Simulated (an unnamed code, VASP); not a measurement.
# CdTe: VASP beside the unnamed code

One calculation is typed for both programs; each brings its own data sets and cutoff. How far apart do they land? The cell comes out of the VASP series on this material, whose earlier steps may have relaxed, scaled or displaced it; both programs get it as it stands.

Program: the unnamed code. Level of theory: plane waves, with VASP 6.6.1 beside it; single point at r2SCAN, band structure at r2SCAN and dielectric response at r2SCAN. Results are calculated unless marked as measured.

### 1. Starting point

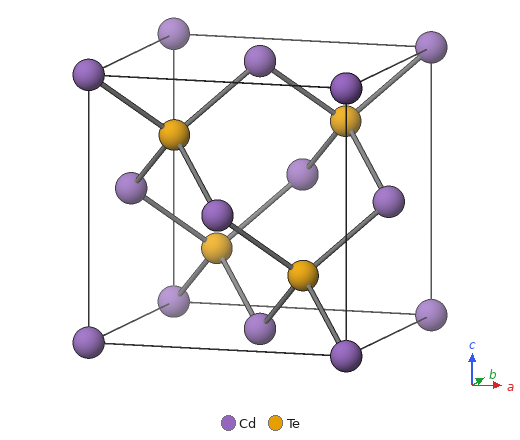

The starting structure, seen slightly off an axis (cadmium purple, tellurium orange). This picture shows the conventional cell, with its axes. Bonds to atoms that aren't drawn are left out. Some periodic images of atoms are drawn too.

Structure file:

```xyz
2
Lattice="0.0000 3.2723 3.2723 3.2723 0.0000 3.2723 3.2723 3.2723 0.0000" Properties=species:S:1:pos:R:3 pbc="T T T"
Cd    0.0000    0.0000    0.0000
Te    1.6362    1.6362    1.6362
```

### 2. VASP: single point, r2SCAN

With cell and atoms fixed, the geometry can't cause a difference; cores, projectors, grids and the points listed under the comparison can.

Lines of VASP's logs that name or quote its potential files are left out.

Input file INCAR:

```
SYSTEM = CdTe
PREC = Accurate
ENCUT = 400
EDIFF = 1E-06
NELM = 100
ISMEAR = 0
SIGMA = 0.05
LREAL = .FALSE.
ALGO = Normal
METAGGA = R2SCAN
LASPH = .TRUE.
NBANDS = 15
LORBIT = 11
LWAVE = .FALSE.
LCHARG = .TRUE.
ISIF = 2
LELF = .TRUE.
LVHAR = .TRUE.
```

Input file POSCAR:

```
CdTe
1.0
    0.0000000000      3.2723304032      3.2723304032
    3.2723304032      0.0000000000      3.2723304032
    3.2723304032      3.2723304032      0.0000000000
Cd Te
1 1
Direct
    0.0000000000      0.0000000000      0.0000000000
    0.2500000000      0.2500000000      0.2500000000
```

Input file KPOINTS:

```
Automatic mesh
0
Gamma
6 6 6
0 0 0
```

PAW data sets: Cd and Te (PBE family, release 64).

Launch:

```bash
$ mpirun -np 2 vasp_std
```

Numbers of over 12 decimals in the logs are rounded to 6 here.

Log:

```text
[banner, memory and clock lines left out]
running    2 mpi-ranks, on    1 nodes
 distrk:  each k-point on    2 cores,    1 groups
 distr:  one band on    1 cores,    2 groups

 POSCAR found type information on POSCAR CdTe
 POSCAR found :  2 types and       2 ions
|                                                                             |
|               ----> ADVICE to this user running VASP <----                  |
|                                                                             |
|     You enforced a specific xc type in the INCAR file but a different       |
|     [... a line on the potential file left out ...]
|     I HOPE YOU KNOW WHAT YOU ARE DOING!                                     |
|                                                                             |

 LDA part: xc-table for (None), standard interpolation
|                                                                             |
|           W    W    AA    RRRRR   N    N  II  N    N   GGGG   !!!           |
|           W    W   A  A   R    R  NN   N  II  NN   N  G    G  !!!           |
|           W    W  A    A  R    R  N N  N  II  N N  N  G       !!!           |
|           W WW W  AAAAAA  RRRRR   N  N N  II  N  N N  G  GGG   !            |
|           WW  WW  A    A  R   R   N   NN  II  N   NN  G    G                |
|           W    W  A    A  R    R  N    N  II  N    N   GGGG   !!!           |
|                                                                             |
|     The number of bands has been changed from the values supplied in        |
|     The orbitals not found in the WAVECAR file will be initialized with     |
|     random numbers, which is usually adequate. For correlated               |
|     calculations, however, you should redo the groundstate calculation.     |
|     I found NBANDS = 15. Now, NBANDS = 16.                                  |
|                                                                             |

 POSCAR, INCAR and KPOINTS ok, starting setup
 FFT: planning ... GRIDC
 FFT: planning ... GRID_SOFT
 FFT: planning ... GRID
 WAVECAR not read
 entering main loop
       N       E                     dE             d eps       ncg     rms          rms(c)
DAV:   1     0.418026514056E+02    0.41803E+02   -0.75286E+03   528   0.816E+02
DAV:   2    -0.482128862040E+02   -0.90016E+02   -0.86464E+02   616   0.221E+02
DAV:   3    -0.511967332817E+02   -0.29838E+01   -0.29791E+01   632   0.422E+01
DAV:   4    -0.512198871681E+02   -0.23154E-01   -0.23153E-01   784   0.327E+00
DAV:   5    -0.512199432404E+02   -0.56072E-04   -0.56072E-04   656   0.136E-01    0.519E+00
DAV:   6    -0.466555268596E+02    0.45644E+01   -0.28664E+00   520   0.208E+01    0.669E+00
DAV:   7    -0.466255185997E+02    0.30008E-01   -0.11265E-01   640   0.351E+00    0.445E+00
DAV:   8    -0.466353079290E+02   -0.97893E-02   -0.81263E-02   616   0.293E+00    0.912E-01
DAV:   9    -0.466386803513E+02   -0.33724E-02   -0.67839E-03   672   0.620E-01    0.353E-01
DAV:  10    -0.466384226167E+02    0.25773E-03   -0.19934E-03   600   0.475E-01    0.624E-02
DAV:  11    -0.466384197787E+02    0.28380E-05   -0.10175E-04   696   0.131E-01    0.427E-02
DAV:  12    -0.466384335646E+02   -0.13786E-04   -0.59077E-05   568   0.948E-02    0.244E-02
DAV:  13    -0.466384291474E+02    0.44172E-05   -0.14529E-05   648   0.471E-02    0.755E-03
DAV:  14    -0.466384293546E+02   -0.20720E-06   -0.32774E-07   344   0.477E-03
   1 F= -.46638429E+02 E0= -.46638429E+02  d E =-.660278E-13
```

Hardware: 2 MPI ranks of Intel Xeon 6975P-C (Granite Rapids), shared host.

OUTCAR, selected parts (step 2):

```text
ion  position               nearest neighbor table
   1  0.000  0.000  0.000-   2 2.83   2 2.83   2 2.83   2 2.83
   2  0.250  0.250  0.250-   1 2.83   1 2.83   1 2.83   1 2.83

  LATTYP: Found a face centered cubic cell.
 ALAT       =     6.5446608064

 Subroutine GETGRP returns: Found 24 space group operations
 (whereof 24 operations were pure point group operations)

The static configuration has the point symmetry T_d .

 Found     16 irreducible k-points:

   k-points           NKPTS =     16   k-points in BZ     NKDIM =     16   number of bands    NBANDS=     16

   dimension x,y,z NGX =    30 NGY =   30 NGZ =   30
   dimension x,y,z NGXF=    60 NGYF=   60 NGZF=   60

   ENCUT  =  400.0 eV  29.40 Ry    5.42 a.u.   7.55  7.55  7.55*2*pi/ulx,y,z

   NELECT =      18.0000    total number of electrons

 k-points in reciprocal lattice and weights: Automatic mesh
   0.00000000  0.00000000  0.00000000       0.005
   0.16666667  0.00000000  0.00000000       0.037
   0.33333333  0.00000000  0.00000000       0.037
   0.50000000  0.00000000  0.00000000       0.019
   0.16666667  0.16666667  0.00000000       0.028
   0.33333333  0.16666667  0.00000000       0.111
   0.50000000  0.16666667  0.00000000       0.111
  -0.33333333  0.16666667  0.00000000       0.111
  -0.16666667  0.16666667  0.00000000       0.056
[...]
-0.33333333  0.33333333  0.16666667       0.111
  -0.33333333  0.50000000  0.16666667       0.056

 average (electrostatic) potential at core
       1 -44.8101       2 -96.5187

 E-fermi :   2.0763

 k-point     1 :       0.0000    0.0000    0.0000
  band No.  band energies     occupation
    ...
      5      -6.3625      2.00000
      6      -6.3625      2.00000
      7       1.8391      2.00000
      8       1.8391      2.00000
      9       1.8391      2.00000
     10       3.0136      0.00000
     11       6.8871      0.00000
     12       6.8871      0.00000
     13       6.8871      0.00000
     14       9.7157      0.00000
    ...

 k-point     2 :       0.1667    0.0000    0.0000
  band No.  band energies     occupation
    ...
      5      -6.3636      2.00000
      6      -6.3636      2.00000
      7       0.1951      2.00000
      8       1.6219      2.00000
      9       1.6219      2.00000
     10       4.0481      0.00000
     11       6.9522      0.00000
     12       7.2200      0.00000
     13       7.2201      0.00000
     14      10.7301      0.00000
    ...

 k-point     3 :       0.3333    0.0000    0.0000
  band No.  band energies     occupation
    ...
      5      -6.3597      2.00000
      6      -6.2539      2.00000
      7      -1.6538      2.00000
      8       1.2530      2.00000
      9       1.2530      2.00000
     10       4.1475      0.00000
     11       7.4842      0.00000
     12       7.4842      0.00000
     13       8.4473      0.00000
     14      10.3426      0.00000
    ...

  Total        0.0151021      0.0151021      0.0151021      0.0000000     -0.0000000     -0.0000000
  in kB        0.3452603      0.3452603      0.3452603      0.0000000     -0.0000000     -0.0000000
  external PRESSURE =       0.3452603 kB  Pullay stress =       0.0000000 kB

  energy-cutoff  :      400.00
  volume of cell :       70.08
      direct lattice vectors                 reciprocal lattice vectors
     0.000000000  3.272330403  3.272330403    -0.152796307  0.152796307  0.152796307
     3.272330403  0.000000000  3.272330403     0.152796307 -0.152796307  0.152796307
     3.272330403  3.272330403  0.000000000     0.152796307  0.152796307 -0.152796307

 POSITION                                       TOTAL-FORCE (eV/Angst)
 -----------------------------------------------------------------------------------
      0.00000      0.00000      0.00000         0.000000     -0.000000      0.000000
      1.63617      1.63617      1.63617        -0.000000      0.000000     -0.000000
 -----------------------------------------------------------------------------------
    total drift:                               -0.000007     -0.000007     -0.000007

  FREE ENERGIE OF THE ION-ELECTRON SYSTEM (eV)
  ---------------------------------------------------
  free  energy   TOTEN  =       -46.6384293546 eV

  energy  without entropy=      -46.6384293546  energy(sigma->0) =      -46.63842935

 total charge
# of ion       s       p       d       tot
------------------------------------------
    1        0.445   0.297   9.545  10.287
    2        1.351   2.098   0.019   3.468
--------------------------------------------------
tot          1.796   2.395   9.564  13.756

[... 3 further parts left out ...]
```

The run ends at a pressure of 0.03 GPa.

### 3. The unnamed code: single point, r2SCAN

The unnamed code runs on its default PAW (the set named soft_2) files.

The same cell, functional, mesh and smearing now go to the unnamed code, which takes its cutoff from its data sets.

Input file input.yaml:

```yaml
crystal:
  lattice:
    - [0.0, 3.2723304032, 3.2723304032]
    - [3.2723304032, 0.0, 3.2723304032]
    - [3.2723304032, 3.2723304032, 0.0]
  atoms:
    - { symbol: Cd, position: [0.0, 0.0, 0.0] }
    - { symbol: Te, position: [0.25, 0.25, 0.25] }
hamiltonian:
  xc: r2scan
  pseudopotentials: { kind: paw }
kpoints:
  mp_grid: { grid: [6, 6, 6] }
scf:
  occupations: { method: gaussian, width: 0.05 }
  n_extra_bands: 4
output:
  forces: true
  stress: true
  eigenvalues: true
  write_density: true
  write_potential: true
  elf: true
  volumetric_format: npy
```

Launch:

```bash
$ dft run input.yaml --threads 2 --pin off --max-ram 4608MiB --backend cpu --events-out ev --progress --plain --runs-dir out
```

Log:

```text
scf.n_extra_bands = 4 over 18 filled bands (N_el = 36.0): the run solves 22 bands
Engine: dft, x86_64-unknown-linux-gnu
Pseudopotentials: kind: paw
Pseudopotential: Cd, paw, valence charge 20, recommended cutoff 500 eV (meta_gga), Cd.paw
Pseudopotential: Te, paw, valence charge 16, recommended cutoff 500 eV (meta_gga), Te.paw
Functional definition: r2SCAN
  parameter k0 = 0.174
  parameter k1 = 0.065
  parameter a1 = 4.9479
  exchange = r2scan_x(k0 = k0, k1 = k1, a1 = a1)
  correlation = r2scan_c
Crystal: 2 atoms, lattice volume = 70.081 Å³
Basis set: ecut = 500 eV, 1807 PW (Γ), exchange–correlation on 144×144×144 points (64 copies of the dense FFT grid, shifted against one another)
Bands: 22, of which v1, the nominal top of the filled ones, is band 18 counted from 1 (17 counted from 0)
Symmetry: 24 space group operations
Space group: F-43m (ITA 216), of the structure as read, at distance tolerance 4.1e-5 Å
k-points: 16 of 216 (time reversal used)
Non-local potential: Cd, projectors of the file, l = 0: 3, l = 1: 2, l = 2: 2, l = 3: 1
Non-local potential: Te, projectors of the file, l = 0: 2, l = 1: 2, l = 2: 2, l = 3: 2
PAW form: soft (Blöchl's): semilocal exchange-correlation on the pseudo side does not see the compensation charge
PAW frozen core: Cd, regenerated for the run's functional (the file was generated under x = pbe(κ = 0.804, μ = 0.219515), c = pbe(β = 0.066725))
PAW frozen core: Te, regenerated for the run's functional (the file was generated under x = pbe(κ = 0.804, μ = 0.219515), c = pbe(β = 0.066725))
PAW one-centre angular grid: Cd, 590 points (default); XC on 160 Gauss nodes
PAW one-centre angular grid: Te, 590 points (default); XC on 160 Gauss nodes
Initial density: superposition of atomic densities (neutral atoms: chi_scale 0, normalization atom), corrected by the library's trained network
Initial wavefunctions: pseudopotential atomic-orbital guess
Functional: x = r2scan, c = r2scan; τ floored in thin density (d = 2e-4 eV/Å³)
SCF iter   1: F=—  HF=-15264.129481 eV  |F-HF|=—  |Δ(HF+E_count)|=         —  Δρ=4.41e-3  dr2=8.32e-3  dr2_τ=1.07e-2  ethr=1.77e-3  ⟨swp⟩=6.1  Hψ=1670  notcnv=0
preconditioner: auto → none  [insulator: Δε(μ)=1.137 eV  Ē_g=11.949 eV  σ=0.050 eV  W_gap=1.00  n_scr=14 (ndim 8)  ℏωp=18.8 eV  f_vac=0.198  D(μ)=0.00/eV (n_scr^D=0)  ε∞_Penn≈3.5]
SCF iter   2: F=—  HF=-15264.135311 eV  |F-HF|=—  |Δ(HF+E_count)|=   5.83e-3  Δρ=2.24e-3  dr2=1.50e-3  dr2_τ=3.35e-4  ethr=2.31e-5  ⟨swp⟩=2.9  Hψ=828  notcnv=0
SCF iter   3: F=—  HF=-15264.135943 eV  |F-HF|=—  |Δ(HF+E_count)|=   6.32e-4  Δρ=1.02e-3  dr2=3.57e-4  dr2_τ=4.22e-5  ethr=4.17e-6  ⟨swp⟩=2.0  Hψ=479  notcnv=0
SCF iter   4: F=—  HF=-15264.136115 eV  |F-HF|=—  |Δ(HF+E_count)|=   1.72e-4  Δρ=8.99e-5  dr2=4.62e-6  dr2_τ=3.09e-7  ethr=9.92e-7  ⟨swp⟩=2.0  Hψ=640  notcnv=0
SCF iter   5: F=—  HF=-15264.136107 eV  |F-HF|=—  |Δ(HF+E_count)|=   7.73e-6  Δρ=2.65e-5  dr2=2.16e-7  dr2_τ=1.91e-8  ethr=1.28e-8  ⟨swp⟩=2.2  Hψ=617  notcnv=0
SCF iter   6: F=-15264.136107 eV  HF=-15264.136107 eV  |F-HF|=6.80e-9  |Δ(HF+E_count)|=   1.89e-7  Δρ=5.93e-6  dr2=8.67e-9  dr2_τ=1.06e-9  ethr=2.78e-10  ⟨swp⟩=11.0  Hψ=2480  notcnv=0
SCF 1 converged in 6 iterations: F = -15264.136107 eV  dr2 = 8.67e-9
  greatest PAW one-centre occupation: 1.001 electrons in one spin orbital (limit 2), on the Cd atom at site 0 (counted from 0), in its partial waves of l = 1
SCF converged after 6 iterations
Free energy (F): -15264.136107 eV
Harris-Foulkes:  -15264.136107 eV  (|F-HF|=6.80e-9)
Internal energy: -15264.136107 eV  (E = F + TS)
E sigma→0 (E₀):  -15264.136107 eV
Fermi energy:    7.394029 eV
--- Per-component energies (eV) ---
  E_band       = -839.236611
  E_kinetic    = 685.379701
  E_local      = -5485.478173  (includes V_loc(G=0)·N_el)
  E_nonlocal   = -275.671613
  E_hartree    = 2761.579224
  E_xc         = -283.286982
  E_vxc        = -357.369724  (∫ρ·V_xc dr)
  E_paw        = -8793.004566  (= ΣΔE_a)
  E_vpaw       = -953.477604  (= ΣTr[D̂ρ^β])
  E_aug_tail   = -0.000033  (compensation charges beyond the density's cutoff)
  E_vtau       = 24.223073  (kinetic-family band-sum trace: ∫τ·v_τ [+ j·A + Jᵃ·Aᵃ] dr)
  E_ewald      = -3873.373751
  E_core_change = -0.279915  (= ΣΔE_core)
  E_smearing   = -0.000000  (= −TS)
  E_closure    = -0.000000  (closes the sum)
  Σ components = -15264.136107   (vs F -15264.136107, Δ=0.00e0)
--- Forces (eV/Å), atoms counted from 1 ---
  atom   1  Cd     0.00000000    -0.00000000     0.00000000
  atom   2  Te    -0.00000000     0.00000000     0.00000000
  max |Σ_I F_I| component: 1.04e-16 eV/Å
--- Stress (GPa, compression-positive) ---
        0.256897      -0.000000       0.000000
       -0.000000       0.256897       0.000000
       -0.000000       0.000000       0.256897
  P = ⅓ Tr σ = 0.2569 GPa (2.569 kbar)
--- Band table (eV; the first three rows and the last of 16) ---
  k-point 0: bands = [... 14 lower, -1.4408, 6.8012, 6.8012, 6.8012, 7.9846, 11.8733, 11.8733, 11.8733]
  k-point 1: bands = [... 14 lower, -1.4417, 5.1651, 6.5855, 6.5855, 9.0167, 11.9231, 12.2054, 12.2054]
  k-point 2: bands = [... 14 lower, -1.3257, 3.3210, 6.2185, 6.2185, 9.1206, 12.4703, 12.4703, 13.4002]
  k-point 15: bands = [... 14 lower, -0.8858, 2.7037, 4.6505, 4.7606, 10.8354, 10.9217, 13.9478, 14.2089]
```

The job ended after 2.8 s (2 threads of Intel Xeon 6975P-C (Granite Rapids), shared host; peak memory 0.56 GiB).

The run ends at a pressure of 0.26 GPa.

### 4. Side by side

Known differences besides the PAW data sets themselves: VASP keeps PBE cores, the unnamed code makes them for the functional; the data sets hold 36 valence electrons in the unnamed code (default PAW (the set named soft_2) files) and 18 in VASP; the cutoff is 500 eV in the unnamed code and 400 eV in VASP. Total energies have different zeros and are not compared.

Compared:

| quantity | unnamed code | VASP | difference |
| --- | --- | --- | --- |
| pressure (GPa) | 0.26 | 0.03 | +0.22 |
| gap on the k mesh (eV) | 1.183 | 1.175 | +0.009 |

### 5. VASP: band structure, r2SCAN

Levels along a path test the potential and the projectors away from the mesh points.

Input file INCAR:

```
SYSTEM = CdTe
PREC = Accurate
ENCUT = 400
EDIFF = 1E-06
NELM = 100
ISMEAR = 0
SIGMA = 0.05
LREAL = .FALSE.
ALGO = Normal
METAGGA = R2SCAN
LASPH = .TRUE.
NBANDS = 21
LORBIT = 11
LWAVE = .FALSE.
LCHARG = .FALSE.
KPAR = 2
```

POSCAR is that of step 2.

KPOINTS is that of step 2.

Input file KPOINTS_OPT:

```
Line mode
16
Line-mode
Reciprocal
  0.00000000   0.00000000   0.00000000 GAMMA
  0.50000000   0.00000000   0.50000000 X

  0.50000000   0.00000000   0.50000000 X
  0.50000000   0.25000000   0.75000000 W

  0.50000000   0.25000000   0.75000000 W
  0.37500000   0.37500000   0.75000000 K

  0.37500000   0.37500000   0.75000000 K
  0.00000000   0.00000000   0.00000000 GAMMA

  0.00000000   0.00000000   0.00000000 GAMMA
  0.50000000   0.50000000   0.50000000 L

  0.50000000   0.50000000   0.50000000 L
  0.62500000   0.25000000   0.62500000 U

  0.62500000   0.25000000   0.62500000 U
  0.50000000   0.25000000   0.75000000 W

  0.50000000   0.25000000   0.75000000 W
  0.50000000   0.50000000   0.50000000 L

  0.50000000   0.50000000   0.50000000 L
  0.37500000   0.37500000   0.75000000 K

  0.62500000   0.25000000   0.62500000 U
  0.50000000   0.00000000   0.50000000 X
```

Launch:

```bash
$ mpirun -np 2 vasp_std
```

Log:

```text
[banner, memory and clock lines left out]
running    2 mpi-ranks, on    1 nodes
[...]
[... a notice as in an earlier step ...]

 LDA part: xc-table for (None), standard interpolation
 POSCAR, INCAR and KPOINTS ok, starting setup
[...]
entering main loop
       N       E                     dE             d eps       ncg     rms          rms(c)
DAV:   1     0.471359219734E+02    0.47136E+02   -0.70407E+03   680   0.608E+02
DAV:   2    -0.475902477000E+02   -0.94726E+02   -0.89806E+02   780   0.183E+02
DAV:   3    -0.511913684753E+02   -0.36011E+01   -0.35868E+01   805   0.365E+01
DAV:   4    -0.512197556480E+02   -0.28387E-01   -0.28385E-01   842   0.297E+00
[...]
DAV:  11    -0.466384222434E+02    0.10349E-04   -0.79598E-05   762   0.933E-02    0.476E-02
DAV:  12    -0.466384299855E+02   -0.77421E-05   -0.36679E-05   755   0.606E-02    0.244E-02
DAV:  13    -0.466384292321E+02    0.75345E-06   -0.96151E-06   712   0.218E-02
   1 F= -.46638429E+02 E0= -.46638429E+02  d E =-.482044E-12
 Start KPOINTS_OPT (optional k-point list driver)
k-point batch [1-16\160]
       N       E                     dE             ncg
DAV:   1     0.305099826448E+03   -0.32660E+04      680
DAV:   2    -0.122789257925E+04   -0.15330E+04      787
DAV:   3    -0.128702847105E+04   -0.59136E+02      787
DAV:   4    -0.128747862711E+04   -0.45016E+00      838
DAV:   5    -0.128748420617E+04   -0.55791E-02      849
DAV:   6    -0.128748435730E+04   -0.15113E-03      773
DAV:   7    -0.128748436220E+04   -0.48933E-05      780
DAV:   8    -0.128748436235E+04   -0.14835E-06      568
[...]
k-point batch [145-160\160]
       N       E                     dE             ncg
DAV:   1     0.117308139011E+03   -0.77842E+04      696
DAV:   2    -0.132515910804E+04   -0.14425E+04      776
DAV:   3    -0.137796382371E+04   -0.52805E+02      859
DAV:   4    -0.137839305530E+04   -0.42923E+00      866
DAV:   5    -0.137839560367E+04   -0.25484E-02      810
DAV:   6    -0.137839566702E+04   -0.63355E-04      802
DAV:   7    -0.137839566894E+04   -0.19146E-05      746
DAV:   8    -0.137839566900E+04   -0.65245E-07      548
```

OUTCAR, selected parts (step 5):

```text
  Total        0.0150806      0.0150806      0.0150806      0.0000000      0.0000000      0.0000000
  in kB        0.3447677      0.3447677      0.3447677      0.0000000      0.0000000      0.0000000
  external PRESSURE =       0.3447677 kB  Pullay stress =       0.0000000 kB

  FREE ENERGIE OF THE ION-ELECTRON SYSTEM (eV)
  ---------------------------------------------------
  free  energy   TOTEN  =       -46.6384292321 eV

  energy  without entropy=      -46.6384292321  energy(sigma->0) =      -46.63842923

[... 2 parts as in an earlier step ...]

[... 2 further parts left out ...]
[key lines of the parts left out:]
E-fermi :   2.0655
```

Spin-orbit coupling is off here; with elements this heavy it splits and shifts levels by tenths of an eV or more.

[end of part 1 of 2]

[Lines on the potential files, build, host, timing and source positions are cut from VASP's logs without a mark.]

[Logs are printed without paths, hosts, clocks, repeated set-up lines and the standing remarks that a program may print on its own settings, such as how far it seeks lower states.]

[Hosts, paths, dates, database ids (printed as entryN), source tags and the programs' standing remarks are cut or masked in the printed files.]
